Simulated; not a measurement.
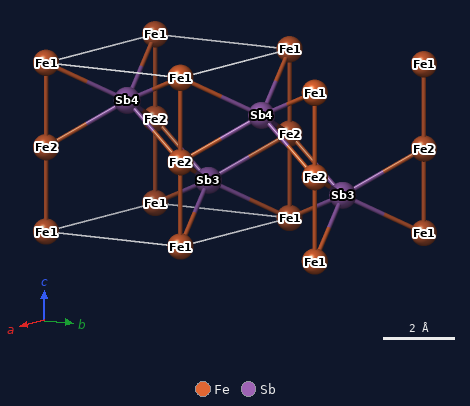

The input geometry (ball-and-stick view of the cell of the calculation, repeated 1 × 2 × 1, seen at an oblique angle; atoms are numbered from 1 in the order of the input).

Run report: FeSb, single-point calculation (part 1 of 3)

The run: single-point calculation of FeSb (4 atoms in the cell). Method and program: DFT PBE, scalar-relativistic, plane waves, PAW, spin-polarised.

The structure derives from an entry of the Crystallography Open Database. Figures and captions count atoms from 1; the log counts them from 0 in places.

Input file:
```yaml
crystal:
  lattice:
    - [4.0258778092, 0.0, 0.0]
    - [-2.0129389046, 3.4865124553, 0.0]
    - [0.0, 0.0, 5.0036235108]
  atoms:
    - { symbol: Fe, position: [0.0, 0.0, 0.0], spin: 2.5 }
    - { symbol: Fe, position: [0.0, 0.0, 0.5], spin: -2.5 }
    - { symbol: Sb, position: [0.3333333333, 0.6666666667, 0.25] }
    - { symbol: Sb, position: [0.6666666667, 0.3333333333, 0.75] }
basis:
  ecutwfc: 420
  ecutrho_ratio: 4
kpoints:
  mp_grid: { grid: [12, 12, 8] }
hamiltonian:
  xc: pbe
scf:
  occupations: { method: gaussian, width: 0.05 }
  lower_state_search: "off"
output:
  forces: true
  stress: true
  eigenvalues: true
  populations: true
magnetization:
  spin_polarized: true
```

Launched with:
```bash
dft run input.yaml --threads 2 --pin off --max-ram 5120MiB --backend cpu --events-out ev --progress --plain --runs-dir out
```

Log:
```
Engine: dft, aarch64-unknown-linux-gnu
Pseudopotentials: kind: paw
Pseudopotential: Fe, paw, valence charge 16, recommended cutoff 420 eV (normal), Fe.paw
Pseudopotential: Sb, paw, valence charge 15, recommended cutoff 420 eV (normal), Sb.paw
Functional definition: PBE
  parameter kappa = 0.804
  parameter beta = 0.06672455060314922
  exchange = pbe_x(kappa = kappa, mu = beta*pi^2/3)
  correlation = pbe_c(beta = beta)
Crystal: 4 atoms, lattice volume = 70.232 Å³
Basis set: ecut = 420 eV, 1385 PW (Γ), exchange–correlation on 54×54×72 points (8 copies of the dense FFT grid, shifted against one another)
Bands: 41, of which v1, the nominal top of the filled ones, is band 31 counted from 1 (30 counted from 0)
Symmetry: 12 space group operations
Space group: P-3m1 (ITA 164), of the structure as read, at distance tolerance 4.1e-5 Å
Magnetic group: BNS 194.269 (UNI 1499), of the structure as read, at distance tolerance 4.1e-5 Å
k-points: 131 of 1152
Non-local potential: Fe, projectors of the file, l = 0: 3, l = 1: 2, l = 2: 3, l = 3: 1
Non-local potential: Sb, projectors of the file, l = 0: 2, l = 1: 2, l = 2: 2, l = 3: 2
PAW form: soft (Blöchl's): semilocal exchange-correlation on the pseudo side does not see the compensation charge
PAW one-centre angular grid: Fe, 590 points (default); XC on 64 Gauss nodes
PAW one-centre angular grid: Sb, 590 points (default); XC on 64 Gauss nodes
Initial density: superposition of atomic densities (chi_scale 0.1, normalization cell)
Starting moments: Σ|m| = 5 μB on 2 of 4 sites
Starting magnetic order: altermagnet, g-wave, bulk spin-momentum locking; spin-degenerate planes through Γ normal to [0 0 1], [1 -1 0], [1 2 0], [2 1 0] of the run's lattice
Initial wavefunctions: pseudopotential atomic-orbital guess
Functional: x = pbe(κ = 0.804, μ = 0.2195149727645171), c = pbe(β = 0.06672455060314922)
```

Cost: the PBE single point behind this (4 atoms in its input) needed 77 s of wall time on 2 threads of Arm Neoverse V2, with a peak memory of 0.73 GiB. The host was shared with other jobs. The program was a development build.
